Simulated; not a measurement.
**CH3BO: single-point calculation**

The run: single-point calculation of CH3BO. Method and program: RKS r2SCAN0-D4/def2-TZVPP.

The geometry comes from this level: PBE0-D4/def2-TZVP.

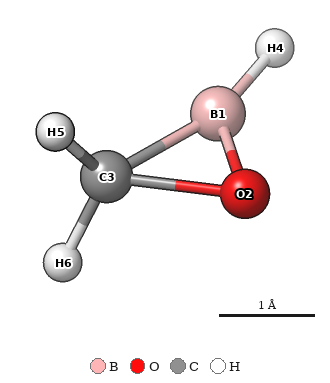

Figure 1. The structure as given in the input (ball-and-stick view, seen at a tilt; atoms are numbered from 1 in the order of the input). Bond lengths as drawn: B–C 1.51 Å, B–H 1.18 Å, B–O 1.33 Å, C–H 1.09 Å and C–O 1.50 Å.

Input
```yaml
crystal:
  periodic: [false, false, false]
  atoms:
    - {symbol: B, position_ang: [-0.323847, 1.038575, -0.475643]}
    - {symbol: O, position_ang: [-0.593370, 1.243148, 0.807402]}
    - {symbol: C, position_ang: [0.659102, 1.888832, 0.293398]}
    - {symbol: H, position_ang: [-0.813268, 0.460723, -1.384990]}
    - {symbol: H, position_ang: [1.556544, 1.475866, 0.744746]}
    - {symbol: H, position_ang: [0.604672, 2.973547, 0.304995]}
basis:
  gaussian: {orbitals: def2-TZVPP}
hamiltonian: {xc: {name: r2SCAN0}, dispersion: d4}
```

Hardware: 4 threads of AMD EPYC, 31 GiB of memory available, shared host.

Launched with:
```bash
dft run in.yaml --threads 4 --pin off --events-out ev --progress --plain --max-ram 9574MiB
```

The program's output
```
Functional definition: r2SCAN0
  name "r2SCAN0"
  cite "Bursch, Neugebauer, Ehlert & Grimme, J. Chem. Phys. 156, 134105 (2022) doi:10.1063/5.0086040"
  cite "Furness, Kaplan, Ning, Perdew & Sun, J. Phys. Chem. Lett. 11, 8208 (2020) doi:10.1021/acs.jpclett.0c02405"
  cite "Furness, Kaplan, Ning, Perdew & Sun, J. Phys. Chem. Lett. 11, 9248 (2020) doi:10.1021/acs.jpclett.0c03077"
  parent r2scan
  parameter a = 0.25
  parameter k0 = 0.174
  parameter k1 = 0.065
  parameter a1 = 4.9479
  exchange = (1 - a)*r2scan_x(k0 = k0, k1 = k1, a1 = a1) + a*exact_x
  correlation = r2scan_c
677 factors; their error is unknown
mean field evaluation 1: about -3803.6613 eV, gradient 4.3e1 eV
mean field evaluation 2: about -3800.5843 eV, gradient 6.0e1 eV
mean field evaluation 4: about -3807.4073 eV, gradient 2.6e0 eV
mean field evaluation 8: about -3807.4244 eV, gradient 1.7e-2 eV
mean field evaluation 16: about -3807.4231 eV, gradient 2.6e-5 eV
mean field -3807.42313244 eV, -139.9202193531 hartree, gradient 2.6e-5 eV, S^2 0.000000; 0 other end points of the search recorded, 0 dependent functions left out
reference -3807.42314089 eV, -139.9202196637 hartree; 11, 11 occupied and 124, 124 virtual orbitals, 677 factors
Total energy: -3807.43950272 eV, -139.9208209497 hartree
```

Summary

- outcome: converged
- total energy: −3807.4395 eV
- mean-field energy: −3807.4231 eV
- dispersion energy: −0.0164 eV
- SCF solution under orbital rotations: stable
- wall time: 1.4 s (CPU time 4.1 s)
- peak memory: 0.57 GiB
